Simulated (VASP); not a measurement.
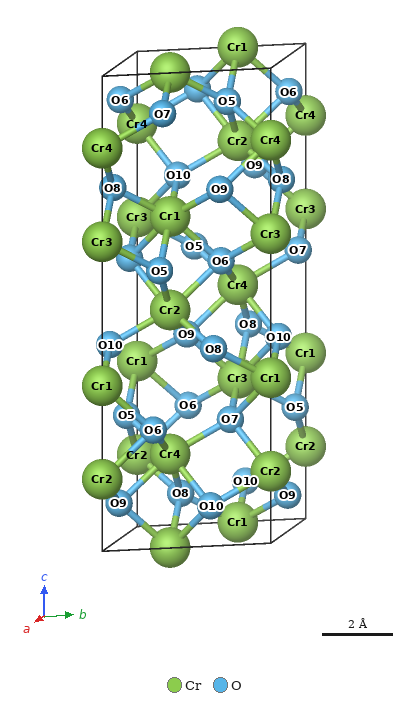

**Figure 1.** The input geometry (ball-and-stick view of the cell 3 times as large as that of the calculation, set on its symmetry axes, seen slightly off an axis; atoms are numbered from 1 in the order of the input). Near neighbours in the crystal (not all of them lie inside the picture): Cr has 6 O at 2.01 to 2.05 Å; O has 4 Cr at 2.01 to 2.05 Å.

**Cr2O3: geometry relaxation (part 1 of 4)**

System: Cr2O3 (R-3c, 10 atoms in the cell).
Method: Kohn-Sham DFT of a periodic cell, PBE, DFT+U, VASP PAW PBE potentials, recommended, spin-polarised (VASP 6.6.1).

The structure derives from an entry of the Crystallography Open Database.

INCAR
```
PREC = Accurate
ENCUT = 600
EDIFF = 1E-7
ISMEAR = 0
SIGMA = 0.03
LREAL = False
LASPH = True
NELM = 150
ALGO = Normal
ISIF = 3
LWAVE = False
LCHARG = False
ISPIN = 2
MAGMOM = 3 -3 3 -3 0 0 0 0 0 0
LORBIT = 11
LMAXMIX = 4
LDAU = True
LDAUTYPE = 2
LDAUL = 2 -1
LDAUU = 3.7 0
LDAUJ = 0 0
LDAUPRINT = 1
GGA = PE
IBRION = 2
NSW = 90
EDIFFG = -0.005
AMIX = 0.2
BMIX = 1E-4
AMIX_MAG = 0.8
BMIX_MAG = 1E-4
KPAR = 4
```

KPOINTS
```
regular mesh
0
Gamma
  9 9 7
```

POSCAR
```
Cr2O3                                   
1.0
    2.5455548378      1.4696767685      4.5754971615
   -2.5455548378      1.4696767685      4.5754971615
   -0.0000000000     -2.9393535369      4.5754971615
  Cr              O             
     4     6
Direct
     0.3484068908261703    0.3484068908261703    0.3484068908261703
     0.1515931091738297    0.1515931091738297    0.1515931091738297
     0.6515931091738296    0.6515931091738296    0.6515931091738296
     0.8484068908261704    0.8484068908261704    0.8484068908261704
     0.5525657596175293    0.9474342403824707    0.2500000000000000
     0.2499999999999917    0.5525657596175209    0.9474342403824875
     0.9474342403824791    0.2500000000000083    0.5525657596175125
     0.4474342403824708    0.0525657596175292    0.7500000000000000
     0.7500000000000084    0.4474342403824791    0.0525657596175126
     0.0525657596175209    0.7499999999999916    0.4474342403824874
```

Machine: 4 threads of AMD EPYC (Zen 5), 450 GiB of memory available, shared host.

Command:
```bash
cat potpaw_PBE.64/Cr_pv/POTCAR potpaw_PBE.64/O/POTCAR > POTCAR
mpirun -np 4 vasp_std > vasp.out
```

OSZICAR
```
N       E                     dE             d eps       ncg     rms          rms(c)
DAV:   1     0.129254684891E+04    0.12925E+04   -0.50407E+04 32448   0.212E+03
DAV:   2     0.112400204009E+03   -0.11801E+04   -0.11400E+04 32256   0.613E+02
DAV:   3    -0.813285763484E+02   -0.19373E+03   -0.18944E+03 43724   0.215E+02
DAV:   4    -0.907630454390E+02   -0.94345E+01   -0.90490E+01 38176   0.469E+01
DAV:   5    -0.910320922536E+02   -0.26905E+00   -0.26779E+00 38656   0.802E+00    0.403E+01
DAV:   6    -0.788761587946E+02    0.12156E+02   -0.58078E+01 41660   0.463E+01    0.239E+01
DAV:   7    -0.788507267042E+02    0.25432E-01   -0.17695E+01 45920   0.255E+01    0.180E+01
DAV:   8    -0.790004572753E+02   -0.14973E+00   -0.39162E+00 42248   0.177E+01    0.131E+01
DAV:   9    -0.790073720124E+02   -0.69147E-02   -0.99817E-01 42772   0.102E+01    0.604E+00
DAV:  10    -0.790695310755E+02   -0.62159E-01   -0.18410E-01 38400   0.296E+00    0.755E-01
DAV:  11    -0.790678390751E+02    0.16920E-02   -0.32793E-02 45306   0.143E+00    0.330E-01
DAV:  12    -0.790687989705E+02   -0.95990E-03   -0.93337E-03 42896   0.100E+00    0.229E-01
DAV:  13    -0.790687834743E+02    0.15496E-04   -0.23057E-03 42178   0.512E-01    0.784E-02
DAV:  14    -0.790688062273E+02   -0.22753E-04   -0.41565E-04 38012   0.226E-01    0.528E-02
DAV:  15    -0.790688244615E+02   -0.18234E-04   -0.62105E-05 42362   0.539E-02    0.253E-02
DAV:  16    -0.790688248961E+02   -0.43451E-06   -0.90864E-06 41936   0.210E-02    0.201E-02
DAV:  17    -0.790688275904E+02   -0.26943E-05   -0.21498E-06 40110   0.130E-02    0.858E-03
DAV:  18    -0.790688283161E+02   -0.72566E-06   -0.10340E-06 35866   0.730E-03    0.370E-03
DAV:  19    -0.790688285158E+02   -0.19971E-06   -0.37056E-07 29424   0.618E-03    0.177E-03
DAV:  20    -0.790688285995E+02   -0.83694E-07   -0.19986E-07 24674   0.275E-03
   1 F= -.79068829E+02 E0= -.79068829E+02  d E =-.790688E+02  mag=    -0.0000
       N       E                     dE             d eps       ncg     rms          rms(c)
DAV:   1    -0.790691894911E+02   -0.36098E-03   -0.15468E-02 33118   0.953E-01    0.165E-01
DAV:   2    -0.790690133633E+02    0.17613E-03   -0.62784E-04 34844   0.223E-01    0.101E-01
DAV:   3    -0.790688999208E+02    0.11344E-03   -0.17332E-04 35724   0.955E-02    0.585E-02
DAV:   4    -0.790688673942E+02    0.32527E-04   -0.11642E-04 38384   0.635E-02    0.269E-02
DAV:   5    -0.790688663920E+02    0.10023E-05   -0.11322E-05 50044   0.184E-02    0.201E-02
DAV:   6    -0.790688662746E+02    0.11741E-06   -0.88585E-07 41086   0.539E-03    0.153E-02
DAV:   7    -0.790688662984E+02   -0.23834E-07   -0.35430E-07 32860   0.361E-03
   2 F= -.79068866E+02 E0= -.79068866E+02  d E =-.376989E-04  mag=     0.0000
       N       E                     dE             d eps       ncg     rms          rms(c)
DAV:   1    -0.790688690295E+02   -0.27549E-05   -0.12275E-04 33200   0.840E-02    0.148E-02
DAV:   2    -0.790688676435E+02    0.13860E-05   -0.53418E-06 35486   0.202E-02    0.911E-03
DAV:   3    -0.790688667120E+02    0.93144E-06   -0.13366E-06 36408   0.838E-03    0.546E-03
DAV:   4    -0.790688663424E+02    0.36960E-06   -0.95196E-07 36390   0.596E-03    0.261E-03
DAV:   5    -0.790688662790E+02    0.63434E-07   -0.47048E-08 18274   0.163E-03
   3 F= -.79068866E+02 E0= -.79068866E+02  d E =-.376796E-04  mag=     0.0000
```

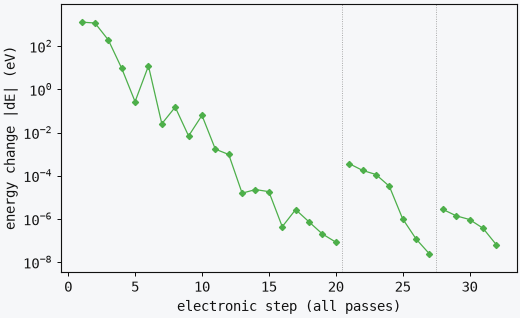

**Figure 2.** Convergence of the self-consistent field: energy change |dE| against the electronic step. Each stretch between dotted lines is the SCF of one geometry step of a relaxation. The 3 ionic steps take 5 to 20 electronic steps each. The density is held fixed in the first few steps, and dE rises again when its update begins.

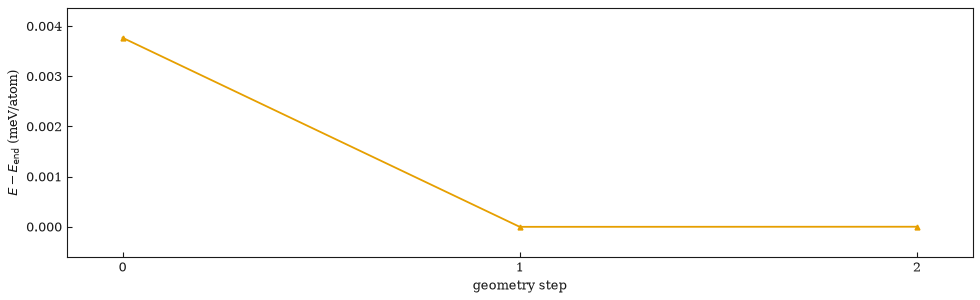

**Figure 3.** Progress of the relaxation, step by step (steps are counted from 0). No atom moves by more than 0.005 Å relative to the cell. Cell: a = b stay at 5.091 Å, c 13.726 → 13.720 Å (0.0 %). Volume −0.1 %. The space group stays R-3c (No. 167). After 2 geometry steps the energy has fallen by next to nothing (0.0 meV per atom). Largest force component: 0.007 eV/Å at the start, 0.0038 eV/Å at the end.

Parts of OUTCAR
```
PREC = Accurate
   ENCUT = 600
   EDIFF = 1E-7
   ISMEAR = 0
   LREAL = False
   LASPH = True
   NELM = 150
   ISIF = 3
   ISPIN = 2
   LORBIT = 11
   GGA = PE
   IBRION = 2
   NSW = 90
   EDIFFG = -0.005
   AMIX = 0.2
   AMIX_MAG = 0.8

 ion  position               nearest neighbor table
   1  0.348  0.348  0.348-   9 2.01   8 2.01  10 2.01   6 2.05   7 2.05   5 2.05   2 2.70   3 2.97
                             3 2.97   3 2.97
   2  0.152  0.152  0.152-  10 2.01   8 2.01   9 2.01   7 2.05   6 2.05   5 2.05   1 2.70   4 2.97
                             4 2.97   4 2.97
   3  0.652  0.652  0.652-   6 2.01   5 2.01   7 2.01   9 2.05  10 2.05   8 2.05   4 2.70   1 2.97
                             1 2.97   1 2.97
   4  0.848  0.848  0.848-   7 2.01   5 2.01   6 2.01  10 2.05   9 2.05   8 2.05   3 2.70   2 2.97
                             2 2.97   2 2.97
   5  0.553  0.947  0.250-   3 2.01   4 2.01   1 2.05   2 2.05
   6  0.250  0.553  0.947-   3 2.01   4 2.01   1 2.05   2 2.05
   7  0.947  0.250  0.553-   4 2.01   3 2.01   2 2.05   1 2.05
   8  0.447  0.053  0.750-   1 2.01   2 2.01   3 2.05   4 2.05
   9  0.750  0.447  0.053-   1 2.01   2 2.01   3 2.05   4 2.05
  10  0.053  0.750  0.447-   2 2.01   1 2.01   4 2.05   3 2.05

  LATTYP: Found a trigonal (rhomboedric) cell.
 ALAT       =     5.4382877371
 COS(alpha) =     0.5618018446

  Lattice vectors:

 A1 = (   2.5455548378,   1.4696767685,   4.5754971615)
 A2 = (  -2.5455548378,   1.4696767685,   4.5754971615)
 A3 = (   0.0000000000,  -2.9393535369,   4.5754971615)

Analysis of symmetry for initial positions (statically):
=====================================================================
 Subroutine PRICEL returns:
 Original cell was already a primitive cell.

 Routine SETGRP: Setting up the symmetry group for a
 trigonal (rhombohedral) supercell.

 Subroutine GETGRP returns: Found 12 space group operations
 (whereof  6 operations were pure point group operations)
 out of a pool of 12 trial point group operations.

The static configuration has the point symmetry S_6 .
 The point group associated with its full space group is D_3d.

Analysis of symmetry for dynamics (positions and initial velocities):
=====================================================================
 Subroutine PRICEL returns:
 Original cell was already a primitive cell.

 Routine SETGRP: Setting up the symmetry group for a
 trigonal (rhombohedral) supercell.

 Subroutine GETGRP returns: Found 12 space group operations
 (whereof  6 operations were pure point group operations)
 out of a pool of 12 trial point group operations.

The dynamic configuration has the point symmetry S_6 .
 The point group associated with its full space group is D_3d.

Analysis of structural, dynamic, and magnetic symmetry:
=====================================================================
 Subroutine PRICEL returns:
 Original cell was already a primitive cell.

 Routine SETGRP: Setting up the symmetry group for a
 trigonal (rhombohedral) supercell.

 Subroutine GETGRP returns: Found 12 space group operations
 (whereof  6 operations were pure point group operations)
 out of a pool of 12 trial point group operations.

The overall configuration has the point symmetry S_6 .
 The point group associated with its full space group is D_3d.

 Subroutine INISYM returns: Found 12 space group operations
 (whereof  6 operations are pure point group operations),
 and found     1 'primitive' translations

----------------------------------------------------------------------------------------

                                     Primitive cell

  volume of cell :     102.7055

  direct lattice vectors                    reciprocal lattice vectors
     2.545554838  1.469676769  4.575497162     0.196420832  0.113403621  0.072851828
    -2.545554838  1.469676769  4.575497162    -0.196420832  0.113403621  0.072851828
     0.000000000 -2.939353537  4.575497162     0.000000000 -0.226807241  0.072851828

  length of vectors
     5.438287737  5.438287737  5.438287735     0.238220304  0.238220304  0.238220305

  position of ions in fractional coordinates (direct lattice)
     0.348406891  0.348406891  0.348406891
     0.151593109  0.151593109  0.151593109
     0.651593109  0.651593109  0.651593109
     0.848406891  0.848406891  0.848406891
     0.552565760  0.947434240  0.250000000
     0.250000000  0.552565760  0.947434240
     0.947434240  0.250000000  0.552565760
     0.447434240  0.052565760  0.750000000
     0.750000000  0.447434240  0.052565760
     0.052565760  0.750000000  0.447434240

  ion indices of the primitive-cell ions
   primitive index   ion index
                 1           1
                 2           2
                 3           3
                 4           4
                 5           5
                 6           6
                 7           7
                 8           8
                 9           9
                10          10

----------------------------------------------------------------------------------------

 KPOINTS: regular mesh

Automatic generation of k-mesh.
 Grid dimensions read from file:
 generate k-points for:    9    9    7

 Generating k-lattice:

  Cartesian coordinates                     Fractional coordinates (reciprocal lattice)
     0.021824537  0.012600402  0.008094648     0.111111111  0.000000000  0.000000000
    -0.021824537  0.012600402  0.008094648     0.000000000  0.111111111  0.000000000
     0.000000000 -0.032401034  0.010407404    -0.000000000 -0.000000000  0.142857143

  Length of vectors
     0.026468923  0.026468923  0.034031472

  Shift w.r.t. Gamma in fractional coordinates (k-lattice)
     0.000000000  0.000000000  0.000000000

 -----------------------------------------------------------------------------
|                                                                             |
|           W    W    AA    RRRRR   N    N  II  N    N   GGGG   !!!           |
|           W    W   A  A   R    R  NN   N  II  NN   N  G    G  !!!           |
|           W    W  A    A  R    R  N N  N  II  N N  N  G       !!!           |
|           W WW W  AAAAAA  RRRRR   N  N N  II  N  N N  G  GGG   !            |
|           WW  WW  A    A  R   R   N   NN  II  N   NN  G    G                |
|           W    W  A    A  R    R  N    N  II  N    N   GGGG   !!!           |
|                                                                             |
|     Your reciprocal lattice and k-lattice belong to different lattice       |
|     classes:                                                                |
|                                                                             |
|        The reciprocal lattice is rhombohedral (trigonal),                   |
|        whereas your k-lattice is base-centered monoclinic.                  |
|                                                                             |
|     Results are often still useful ...                                      |
|                                                                             |
 -----------------------------------------------------------------------------

 WARNING: IBZKPT: internal override: KBLOWUP is changed to .FALSE.
      ... skipping the blow-up phase ...

 Subroutine IBZKPT returns following result:
 ===========================================

 Found    160 irreducible k-points:

 Following reciprocal coordinates:
            Coordinates               Weight
  0.000000  0.000000  0.000000      1.000000
  0.111111  0.000000  0.000000      4.000000
  0.222222  0.000000  0.000000      4.000000
  0.333333  0.000000 -0.000000      4.000000
  0.444444  0.000000  0.000000      4.000000
  0.111111  0.111111  0.000000      2.000000
  0.222222  0.111111 -0.000000      4.000000
  0.333333  0.111111  0.000000      4.000000
  0.444444  0.111111 -0.000000      4.000000
 -0.444444  0.111111  0.000000      4.000000
 -0.333333  0.111111  0.000000      4.000000
 -0.222222  0.111111  0.000000      4.000000
 -0.111111  0.111111  0.000000      2.000000
  0.222222  0.222222  0.000000      2.000000
  0.333333  0.222222 -0.000000      4.000000
  0.444444  0.222222 -0.000000      4.000000
 -0.444444  0.222222  0.000000      4.000000
 -0.333333  0.222222 -0.000000      4.000000
 -0.222222  0.222222  0.000000      2.000000
  0.333333  0.333333 -0.000000      2.000000
  0.444444  0.333333 -0.000000      4.000000
 -0.444444  0.333333  0.000000      4.000000
 -0.333333  0.333333  0.000000      2.000000
  0.444444  0.444444  0.000000      2.000000
 [... further k-points ...]
```

Run time: the PBE+U cell relaxation behind this (10 atoms in its input) needed 19 min of wall time on 4 MPI ranks of AMD EPYC 9R45 (Zen 5). The machine was shared with other jobs, which can slow a run.
